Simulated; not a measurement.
Molecular dynamics, with input and output: CH₃F₃Sn

CH₃F₃Sn (Sn(CF3)H3), computed with RKS PBE-d3bjatm/def2-SVP.

The geometry comes from this level: PBE0-D4/def2-SVP. Figures and captions count atoms from 1; the log counts them from 0 in places.

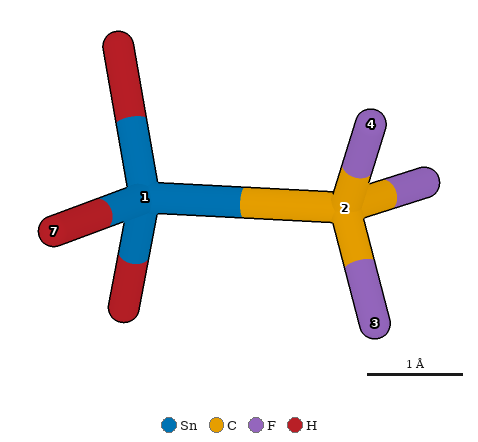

**Figure 1.** The starting structure (stick view, seen at a tilt; atoms are numbered from 1 in the order of the input). Sticks mark near contacts. Bond lengths as drawn: C–F 1.34 Å, C–Sn 2.20 Å and H–Sn 1.71 Å.

### Results in brief

| quantity | value |
| --- | --- |
| outcome | finished |
| mean temperature over the second half | 749 K |
| trajectory | 15 steps, 7.5 fs |
| ensemble | nve |
| temperature in the input | 1500 K |
| time step | 0.5 fs |
| potential energy (last step) | −15050.0633 eV |
| mean-field energy (last step) | −15049.9327 eV |
| dispersion energy (last step) | −0.1306 eV |
| SCF solution under orbital rotations (last step) | stable |
| largest force (length of the vector) (last step) | 5.329 eV/Å |
| dipole moment (last step) | 2.73 D |
| hardware | 4 threads of AMD EPYC, 23 GiB of memory available, shared host |
| wall time | 11 s (CPU time 37 s) |
| peak memory | 0.16 GiB |

So short a trajectory is not equilibrated.

### The input
```yaml
crystal:
  periodic: [false, false, false]
  atoms:
    - {symbol: Sn, position_ang: [-0.002621, 0.003437, -1.097357]}
    - {symbol: C, position_ang: [0.002707, -0.003469, 1.104701]}
    - {symbol: F, position_ang: [-1.239608, 0.057547, 1.603119]}
    - {symbol: F, position_ang: [0.679548, 1.040432, 1.602396]}
    - {symbol: F, position_ang: [0.571131, -1.113078, 1.595834]}
    - {symbol: H, position_ang: [1.624169, -0.075793, -1.606581]}
    - {symbol: H, position_ang: [-0.747632, 1.455203, -1.596761]}
    - {symbol: H, position_ang: [-0.887694, -1.364290, -1.605351]}
basis:
  gaussian: {orbitals: def2-SVP}
hamiltonian: {xc: {name: PBE}, dispersion: d3bjatm}
md: {timestep: 0.5 fs, n_steps: 15, ensemble: nve, temperature: 1500, initial_velocities: maxwell_boltzmann, seed: 197}
scf: {omitted_lower_state_checks: [starts]}
```

Launched with:
```bash
dft run in.yaml --threads 4 --pin off --events-out ev --progress --plain --max-ram 3916MiB
```

### The program's output
```
Functional definition: PBE
  name "PBE"
  cite "Perdew, Burke & Ernzerhof, Phys. Rev. Lett. 77, 3865 (1996) doi:10.1103/PhysRevLett.77.3865"
  parent pbe
  parameter kappa = 0.804
  parameter beta = 0.06672455060314922
  exchange = pbe_x(kappa = kappa, mu = beta*pi^2/3)
  correlation = pbe_c(beta = beta)
these checks for a lower state are left out or cut short: starts
1067 factors; their error is unknown
mean field evaluation 1: about -15048.7606 eV, gradient 3.5e1 eV
mean field evaluation 2: about -15046.6601 eV, gradient 5.2e1 eV
mean field evaluation 4: about -15050.7212 eV, gradient 2.2e0 eV
mean field evaluation 8: about -15050.7325 eV, gradient 7.2e-2 eV
mean field evaluation 16: about -15050.6834 eV, gradient 5.5e-5 eV
mean field -15050.68336449 eV, -553.1024119253 hartree, gradient 5.5e-5 eV, S^2 0.000000; 0 other end points of the search recorded, 0 dependent functions left out
the calculation of the forces begins
reference -15050.68340051 eV, -553.1024132491 hartree; 29, 29 occupied and 68, 68 virtual orbitals, 1067 factors
md step     0: t =     0.00 fs  T =  1500.0 K  F+E_penalty+E_count = -15050.81449371 eV  E_kin = 1.163340 eV  conserved = -15049.65115372 eV  (23 SCF iters)
these checks for a lower state are left out or cut short: starts, cluster_reference, orbital_swaps, neighbouring_geometries, increment
1067 factors; their error is unknown
mean field -15050.67693597 eV, -553.1021756816 hartree, gradient 1.1e-5 eV, S^2 0.000000; 0 other end points of the search recorded, 0 dependent functions left out
[... from here on the field's lines of each further geometry are left out, up to the last ...]
md step     1: t =     0.50 fs  T =  1491.7 K  F+E_penalty+E_count = -15050.80803196 eV  E_kin = 1.156933 eV  conserved = -15049.65109909 eV  (28 SCF iters)
md step     2: t =     1.00 fs  T =  1463.8 K  F+E_penalty+E_count = -15050.78622496 eV  E_kin = 1.135227 eV  conserved = -15049.65099766 eV  (28 SCF iters)
md step     3: t =     1.50 fs  T =  1417.8 K  F+E_penalty+E_count = -15050.75047410 eV  E_kin = 1.099613 eV  conserved = -15049.65086114 eV  (28 SCF iters)
md step     4: t =     2.00 fs  T =  1356.5 K  F+E_penalty+E_count = -15050.70276101 eV  E_kin = 1.052059 eV  conserved = -15049.65070196 eV  (29 SCF iters)
md step     5: t =     2.50 fs  T =  1282.9 K  F+E_penalty+E_count = -15050.64545835 eV  E_kin = 0.994928 eV  conserved = -15049.65053019 eV  (28 SCF iters)
md step     6: t =     3.00 fs  T =  1200.2 K  F+E_penalty+E_count = -15050.58115724 eV  E_kin = 0.930800 eV  conserved = -15049.65035733 eV  (29 SCF iters)
md step     7: t =     3.50 fs  T =  1111.9 K  F+E_penalty+E_count = -15050.51250605 eV  E_kin = 0.862316 eV  conserved = -15049.65019040 eV  (28 SCF iters)
md step     8: t =     4.00 fs  T =  1021.3 K  F+E_penalty+E_count = -15050.44208420 eV  E_kin = 0.792048 eV  conserved = -15049.65003589 eV  (28 SCF iters)
md step     9: t =     4.50 fs  T =   931.5 K  F+E_penalty+E_count = -15050.37229666 eV  E_kin = 0.722398 eV  conserved = -15049.64989857 eV  (29 SCF iters)
md step    10: t =     5.00 fs  T =   845.2 K  F+E_penalty+E_count = -15050.30529303 eV  E_kin = 0.655511 eV  conserved = -15049.64978172 eV  (28 SCF iters)
md step    11: t =     5.50 fs  T =   764.9 K  F+E_penalty+E_count = -15050.24290764 eV  E_kin = 0.593220 eV  conserved = -15049.64968793 eV  (29 SCF iters)
md step    12: t =     6.00 fs  T =   692.4 K  F+E_penalty+E_count = -15050.18661688 eV  E_kin = 0.536998 eV  conserved = -15049.64961860 eV  (30 SCF iters)
md step    13: t =     6.50 fs  T =   629.1 K  F+E_penalty+E_count = -15050.13751404 eV  E_kin = 0.487940 eV  conserved = -15049.64957419 eV  (29 SCF iters)
md step    14: t =     7.00 fs  T =   576.0 K  F+E_penalty+E_count = -15050.09630031 eV  E_kin = 0.446746 eV  conserved = -15049.64955404 eV  (30 SCF iters)
the calculation of the forces begins
reference -15049.93273345 eV, -553.0748267434 hartree; 29, 29 occupied and 68, 68 virtual orbitals, 1067 factors
these checks for a lower state are left out or cut short: starts
1067 factors; their error is unknown
mean field -15049.93269790 eV, -553.0748254372 hartree, gradient 1.5e-5 eV, S^2 0.000000; 0 other end points of the search recorded, 0 dependent functions left out
the calculation of the forces begins
reference -15049.93273345 eV, -553.0748267434 hartree; 29, 29 occupied and 68, 68 virtual orbitals, 1067 factors
md step    15: t =     7.50 fs  T =   533.5 K  F+E_penalty+E_count = -15050.06329267 eV  E_kin = 0.413736 eV  conserved = -15049.64955649 eV  (12 SCF iters)
```

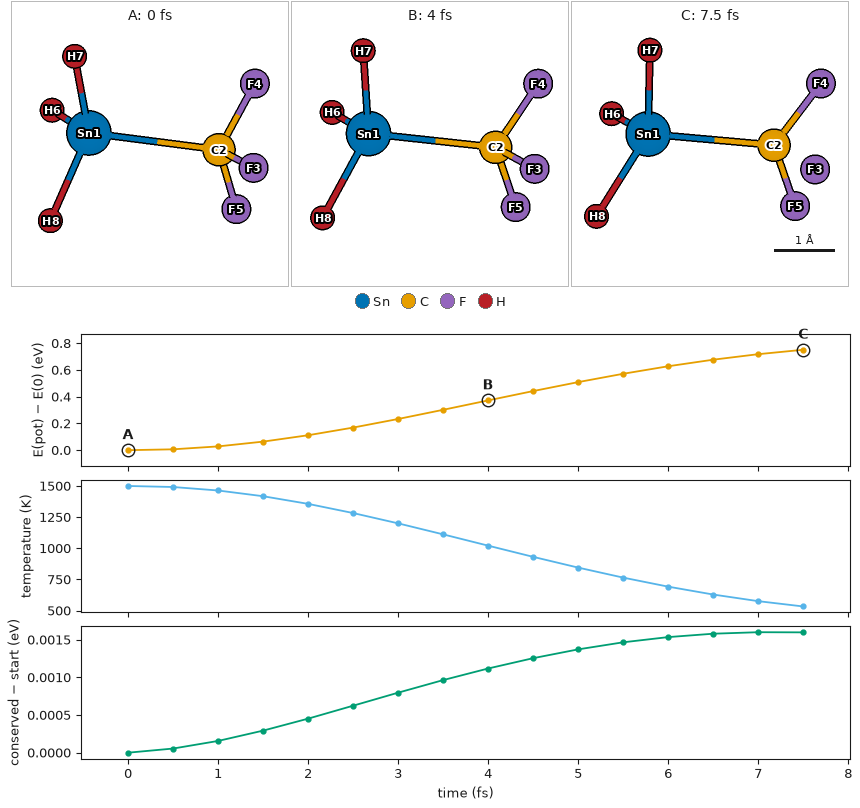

**Figure 2.** Frames of the molecular dynamics (ball-and-stick, seen at a tilt) above the curves, on which the letters mark them. The trajectory kept here has 16 frames over 7.5 fs. The temperature starts at 1500 K, ranges from 533 to 1500 K and averages 749 K over the second half. The potential energy ends 0.751 eV above its first value. The conserved quantity stays within 0.0016 eV. After an unweighted best fit of the last frame on the first, the root-mean-square displacement is 0.13 Å.

```
Total energy: -15050.06332821 eV, -553.0796260124 hartree
Atom 0 at    -0.006473    -0.009549    -1.106068 Å, force     0.002981     1.129995    -1.133335 eV/Å
Atom 1 at     0.126943     0.033981     1.025518 Å, force    -4.025537     1.359359     3.216395 eV/Å
Atom 2 at    -1.251011     0.037552     1.633552 Å, force     0.785042     0.638987    -1.811234 eV/Å
Atom 3 at     0.682318     1.052558     1.708293 Å, force     0.711153     0.441420    -0.979615 eV/Å
Atom 4 at     0.522504    -1.054564     1.563487 Å, force     2.411137    -3.066489     0.558791 eV/Å
Atom 5 at     1.661106    -0.140467    -1.598799 Å, force    -0.217632     0.130444    -0.044054 eV/Å
Atom 6 at    -0.751418     1.600943    -1.354292 Å, force     0.360363    -0.766021    -0.154714 eV/Å
Atom 7 at    -0.868303    -1.316744    -1.845990 Å, force    -0.027507     0.132305     0.347766 eV/Å
Dipole moment:     0.159973    -0.104671    -0.535121 e Å
Checks for a lower state left out: starts
```

### Trajectory as extended XYZ (Å, eV, eV/Å), 16 frames, from step=0 to step=15
```
8
Properties=species:S:1:pos:R:3:forces:R:3 step=0 time_fs=0.0 energy=-15050.81449 temperature=1500.0
Sn   -0.0026    0.0034   -1.0974    0.0015   0.0002  -0.0361
C     0.0027   -0.0035    1.1047   -0.0011   0.0011  -0.3917
F    -1.2396    0.0575    1.6031   -0.8126   0.0403   0.2262
F     0.6795    1.0404    1.6024    0.4416   0.6810   0.2232
F     0.5711   -1.1131    1.5958    0.3711  -0.7232   0.2191
H     1.6242   -0.0758   -1.6066    0.1920  -0.0094  -0.0813
H    -0.7476    1.4552   -1.5968   -0.0880   0.1713  -0.0792
H    -0.8877   -1.3643   -1.6054   -0.1044  -0.1612  -0.0801
8
Properties=species:S:1:pos:R:3:forces:R:3 step=1 time_fs=0.5 energy=-15050.80803 temperature=1491.7
Sn   -0.0029    0.0025   -1.0979   -0.0375   0.2071  -0.1355
C     0.0142   -0.0021    1.0978   -0.5991   0.1570  -0.0494
F    -1.2406    0.0560    1.6059   -0.5023   0.0640  -0.0302
F     0.6791    1.0406    1.6097    0.5034   0.7035   0.1470
F     0.5667   -1.1074    1.5933    0.5834  -0.9710   0.2647
H     1.6255   -0.0810   -1.6046    0.1823   0.0038  -0.0877
H    -0.7520    1.4731   -1.5807   -0.0035   0.0114  -0.0421
H    -0.8841   -1.3590   -1.6220   -0.1266  -0.1757  -0.0668
8
Properties=species:S:1:pos:R:3:forces:R:3 step=2 time_fs=1.0 energy=-15050.78622 temperature=1463.8
Sn   -0.0031    0.0015   -1.0984   -0.0729   0.4029  -0.2358
C     0.0256   -0.0007    1.0909   -1.1458   0.3215   0.2770
F    -1.2416    0.0545    1.6086   -0.2351   0.0920  -0.2685
F     0.6788    1.0409    1.6169    0.5590   0.7182   0.0674
F     0.5623   -1.1019    1.5907    0.7942  -1.2234   0.3135
H     1.6273   -0.0862   -1.6029    0.1666   0.0170  -0.0921
H    -0.7564    1.4911   -1.5648    0.0778  -0.1450  -0.0105
H    -0.8808   -1.3542   -1.6389   -0.1438  -0.1831  -0.0509
8
Properties=species:S:1:pos:R:3:forces:R:3 step=3 time_fs=1.5 energy=-15050.75047 temperature=1417.8
Sn   -0.0033    0.0005   -1.0989   -0.1032   0.5824  -0.3356
C     0.0368    0.0007    1.0840   -1.6392   0.4914   0.5863
F    -1.2426    0.0530    1.6114   -0.0095   0.1238  -0.4876
F     0.6785    1.0413    1.6242    0.6079   0.7250  -0.0154
F     0.5580   -1.0966    1.5883    1.0006  -1.4766   0.3644
H     1.6295   -0.0914   -1.6013    0.1454   0.0300  -0.0946
H    -0.7606    1.5087   -1.5489    0.1536  -0.2930   0.0146
H    -0.8778   -1.3497   -1.6558   -0.1557  -0.1829  -0.0322
8
Properties=species:S:1:pos:R:3:forces:R:3 step=4 time_fs=2.0 energy=-15050.70276 temperature=1356.5
Sn   -0.0036   -0.0004   -1.0994   -0.1274   0.7423  -0.4338
C     0.0477    0.0023    1.0773   -2.0791   0.6626   0.8787
F    -1.2437    0.0515    1.6140    0.1772   0.1589  -0.6871
F     0.6784    1.0418    1.6315    0.6499   0.7242  -0.1008
F     0.5538   -1.0914    1.5858    1.1999  -1.7263   0.4161
H     1.6320   -0.0965   -1.6000    0.1195   0.0426  -0.0952
H    -0.7645    1.5256   -1.5330    0.2221  -0.4290   0.0325
H    -0.8752   -1.3458   -1.6729   -0.1621  -0.1752  -0.0104
8
Properties=species:S:1:pos:R:3:forces:R:3 step=5 time_fs=2.5 energy=-15050.64546 temperature=1282.9
Sn   -0.0038   -0.0014   -1.0999   -0.1453   0.8802  -0.5293
C     0.0581    0.0040    1.0707   -2.4663   0.8305   1.1546
F    -1.2447    0.0500    1.6166    0.3289   0.1967  -0.8674
F     0.6783    1.0424    1.6388    0.6850   0.7164  -0.1882
F     0.5498   -1.0865    1.5834    1.3894  -1.9679   0.4668
H     1.6348   -0.1015   -1.5989    0.0895   0.0548  -0.0941
H    -0.7678    1.5415   -1.5169    0.2821  -0.5501   0.0432
H    -0.8730   -1.3422   -1.6899   -0.1632  -0.1606   0.0145
8
Properties=species:S:1:pos:R:3:forces:R:3 step=6 time_fs=3.0 energy=-15050.58116 temperature=1200.2
Sn   -0.0041   -0.0023   -1.1005   -0.1567   0.9954  -0.6215
C     0.0680    0.0058    1.0643   -2.8028   0.9901   1.4152
F    -1.2457    0.0486    1.6191    0.4497   0.2369  -1.0292
F     0.6782    1.0430    1.6460    0.7131   0.7022  -0.2769
F     0.5460   -1.0818    1.5811    1.5668  -2.1965   0.5146
H     1.6378   -0.1064   -1.5981    0.0564   0.0663  -0.0916
H    -0.7705    1.5561   -1.5008    0.3328  -0.6547   0.0469
H    -0.8712   -1.3390   -1.7069   -0.1593  -0.1397   0.0425
8
Properties=species:S:1:pos:R:3:forces:R:3 step=7 time_fs=3.5 energy=-15050.51251 temperature=1111.9
Sn   -0.0043   -0.0032   -1.1010   -0.1618   1.0877  -0.7093
C     0.0774    0.0079    1.0583   -3.0911   1.1363   1.6617
F    -1.2466    0.0472    1.6214    0.5442   0.2789  -1.1732
F     0.6783    1.0438    1.6532    0.7346   0.6827  -0.3659
F     0.5424   -1.0774    1.5788    1.7301  -2.4075   0.5575
H     1.6410   -0.1111   -1.5974    0.0213   0.0771  -0.0879
H    -0.7723    1.5691   -1.4846    0.3739  -0.7417   0.0439
H    -0.8697   -1.3362   -1.7239   -0.1511  -0.1135   0.0732
8
Properties=species:S:1:pos:R:3:forces:R:3 step=8 time_fs=4.0 energy=-15050.44208 temperature=1021.3
Sn   -0.0046   -0.0041   -1.1016   -0.1609   1.1579  -0.7920
C     0.0862    0.0101    1.0526   -3.3339   1.2640   1.8955
F    -1.2475    0.0458    1.6236    0.6164   0.3223  -1.3006
F     0.6785    1.0446    1.6604    0.7499   0.6587  -0.4544
F     0.5390   -1.0732    1.5766    1.8775  -2.5964   0.5937
H     1.6442   -0.1157   -1.5970   -0.0149   0.0871  -0.0832
H    -0.7733    1.5803   -1.4683    0.4053  -0.8105   0.0349
H    -0.8687   -1.3336   -1.7406   -0.1393  -0.0832   0.1062
8
Properties=species:S:1:pos:R:3:forces:R:3 step=9 time_fs=4.5 energy=-15050.37230 temperature=931.5
Sn   -0.0049   -0.0049   -1.1022   -0.1542   1.2071  -0.8685
C     0.0942    0.0127    1.0472   -3.5344   1.3687   2.1175
F    -1.2483    0.0444    1.6256    0.6704   0.3668  -1.4125
F     0.6787    1.0455    1.6675    0.7591   0.6313  -0.5415
F     0.5358   -1.0695    1.5745    2.0077  -2.7592   0.6214
H     1.6474   -0.1200   -1.5968   -0.0511   0.0963  -0.0778
H    -0.7732    1.5896   -1.4518    0.4271  -0.8608   0.0203
H    -0.8679   -1.3313   -1.7571   -0.1246  -0.0502   0.1410
8
Properties=species:S:1:pos:R:3:forces:R:3 step=10 time_fs=5.0 energy=-15050.30529 temperature=845.2
Sn   -0.0051   -0.0058   -1.1028   -0.1419   1.2366  -0.9377
C     0.1016    0.0155    1.0423   -3.6956   1.4465   2.3288
F    -1.2489    0.0431    1.6274    0.7097   0.4120  -1.5098
F     0.6791    1.0465    1.6745    0.7629   0.6013  -0.6260
F     0.5329   -1.0660    1.5725    2.1200  -2.8926   0.6390
H     1.6504   -0.1241   -1.5967   -0.0863   0.1045  -0.0720
H    -0.7722    1.5968   -1.4354    0.4394  -0.8925   0.0007
H    -0.8675   -1.3290   -1.7733   -0.1081  -0.0158   0.1769
8
Properties=species:S:1:pos:R:3:forces:R:3 step=11 time_fs=5.5 energy=-15050.24291 temperature=764.9
Sn   -0.0054   -0.0066   -1.1034   -0.1241   1.2477  -0.9984
C     0.1082    0.0186    1.0379   -3.8208   1.4942   2.5295
F    -1.2495    0.0419    1.6291    0.7376   0.4576  -1.5937
F     0.6795    1.0476    1.6815    0.7614   0.5697  -0.7070
F     0.5302   -1.0630    1.5705    2.2140  -2.9941   0.6457
H     1.6533   -0.1279   -1.5968   -0.1196   0.1118  -0.0660
H    -0.7701    1.6019   -1.4189    0.4422  -0.9054  -0.0233
H    -0.8673   -1.3268   -1.7890   -0.0907   0.0186   0.2133
8
Properties=species:S:1:pos:R:3:forces:R:3 step=12 time_fs=6.0 energy=-15050.18662 temperature=692.4
Sn   -0.0057   -0.0074   -1.1040   -0.1008   1.2417  -1.0494
C     0.1141    0.0220    1.0339   -3.9134   1.5099   2.7195
F    -1.2501    0.0407    1.6305    0.7569   0.5033  -1.6650
F     0.6801    1.0487    1.6883    0.7553   0.5372  -0.7837
F     0.5278   -1.0603    1.5686    2.2896  -3.0623   0.6407
H     1.6558   -0.1315   -1.5971   -0.1501   0.1181  -0.0600
H    -0.7669    1.6048   -1.4025    0.4356  -0.8996  -0.0513
H    -0.8673   -1.3245   -1.8042   -0.0731   0.0517   0.2492
8
Properties=species:S:1:pos:R:3:forces:R:3 step=13 time_fs=6.5 energy=-15050.13751 temperature=629.1
Sn   -0.0059   -0.0081   -1.1047   -0.0720   1.2195  -1.0896
C     0.1192    0.0257    1.0305   -3.9763   1.4924   2.8982
F    -1.2505    0.0396    1.6317    0.7700   0.5489  -1.7246
F     0.6807    1.0499    1.6951    0.7446   0.5047  -0.8552
F     0.5258   -1.0580    1.5668    2.3471  -3.0967   0.6242
H     1.6580   -0.1348   -1.5976   -0.1770   0.1233  -0.0542
H    -0.7628    1.6056   -1.3862    0.4198  -0.8745  -0.0828
H    -0.8675   -1.3222   -1.8189   -0.0562   0.0824   0.2841
8
Properties=species:S:1:pos:R:3:forces:R:3 step=14 time_fs=7.0 energy=-15050.09630 temperature=576.0
Sn   -0.0062   -0.0088   -1.1054   -0.0374   1.1821  -1.1179
C     0.1235    0.0297    1.0277   -4.0128   1.4419   3.0644
F    -1.2508    0.0385    1.6328    0.7789   0.5942  -1.7732
F     0.6815    1.0512    1.7018    0.7298   0.4726  -0.9207
F     0.5240   -1.0561    1.5651    2.3874  -3.0976   0.5965
H     1.6598   -0.1378   -1.5981   -0.1997   0.1274  -0.0489
H    -0.7576    1.6043   -1.3701    0.3947  -0.8301  -0.1174
H    -0.8679   -1.3196   -1.8328   -0.0408   0.1096   0.3172
8
Properties=species:S:1:pos:R:3:forces:R:3 step=15 time_fs=7.5 energy=-15050.06329 temperature=533.5
Sn   -0.0065   -0.0095   -1.1061    0.0030   1.1300  -1.1333
C     0.1269    0.0340    1.0255   -4.0255   1.3594   3.2164
F    -1.2510    0.0376    1.6336    0.7850   0.6390  -1.8112
F     0.6823    1.0526    1.7083    0.7112   0.4414  -0.9796
F     0.5225   -1.0546    1.5635    2.4111  -3.0665   0.5588
H     1.6611   -0.1405   -1.5988   -0.2176   0.1304  -0.0441
H    -0.7514    1.6009   -1.3543    0.3604  -0.7660  -0.1547
H    -0.8683   -1.3167   -1.8460   -0.0275   0.1323   0.3478
```
